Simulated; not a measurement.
The system is SrO (Fm-3m), space group Fm-3m.

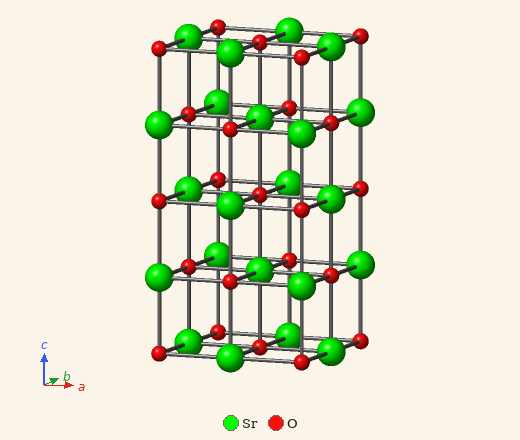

The structure (strontium green, oxygen red). 1×1×2 conventional cells are drawn. Some periodic images of atoms are drawn too.

The structure is cubic, space group Fm-3m (No. 225). Conventional cell: a = 5.064 Å, b = 5.064 Å, c = 5.064 Å, α = 90.00°, β = 90.00°, γ = 90.00°. Nearest to Sr lie 6 O at 2.53 Å. O has 6 Sr at 2.53 Å nearest. Farther neighbours and most contacts between anions are not listed.

```yaml
crystal:
  lattice:
    - [0.00000, 2.53212, 2.53212]
    - [2.53212, 0.00000, 2.53212]
    - [2.53212, 2.53212, 0.00000]
  atoms:
    - { symbol: Sr, position: [0.50000, 0.50000, 0.50000] }
    - { symbol: O, position: [0.00000, 0.00000, 0.00000] }
```

Level of theory: DFT LDA, scalar-relativistic, plane waves, PAW. Run with cutoff 420 eV, 8×8×8 k-mesh, 2×2×2 q-mesh, fixed occupations.

Phonopy on the run's constants, 19x19x19 mesh, Gaussian sigma 3.6 cm-1. Interpolated from a 2×2×2 q mesh, rough between the solved points.

The database entry behind the starting cell differs from later determinations by our own check (about 0.5 % short), so it need not match the best structure at ambient conditions.

**Question.** What does the calculation give for the partial phonon density of states against wavenumber?

The top quarter of the spectrum is 95 % motion of O, the lightest element. The partial phonon density of states (O) has its highest peak at 264 cm⁻¹.

The partial phonon density of states has structure finer than the step of the table below, so its rows give means over 50 cm⁻¹, whole bins alone (the curve runs from -10 to 496 cm⁻¹). Peaks (cm⁻¹: height): O 263.6: 0.0541; Sr 117.3: 0.0441, 193.6: 0.0336.

The partial phonon density of states by wavenumber; means over each step; values in 1/cm⁻¹/cell:

```tsv
wavenumber (cm⁻¹)	O	Sr
50	1.8e-4	0.00157
100	6.4e-4	0.0218
150	5.5e-4	0.0187
200	7.8e-4	0.0155
250	0.0249	0.00139
300	0.0163	1.8e-4
350	0.00557	1.0e-4
400	0.00657	2.7e-4
450	0.00455	4.4e-4
```

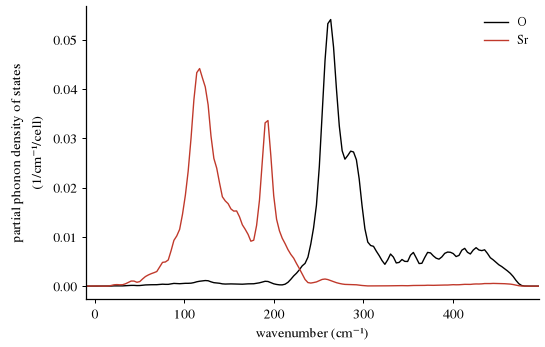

Partial phonon density of states against wavenumber.

Run time: 19 s on 4 threads of Arm Neoverse N1, shared host (DFPT phonons, LDA, SrO, 2 atoms, k-mesh 8×8×8, cutoff 420 eV, q-mesh 2×2×2).

[Logs are printed without paths, hosts, clocks, repeated set-up lines and the standing remarks that a program may print on its own settings, such as how far it seeks lower states.]

[Hosts, paths, dates, database ids (printed as entryN), source tags and the programs' standing remarks are cut or masked in the printed files.]
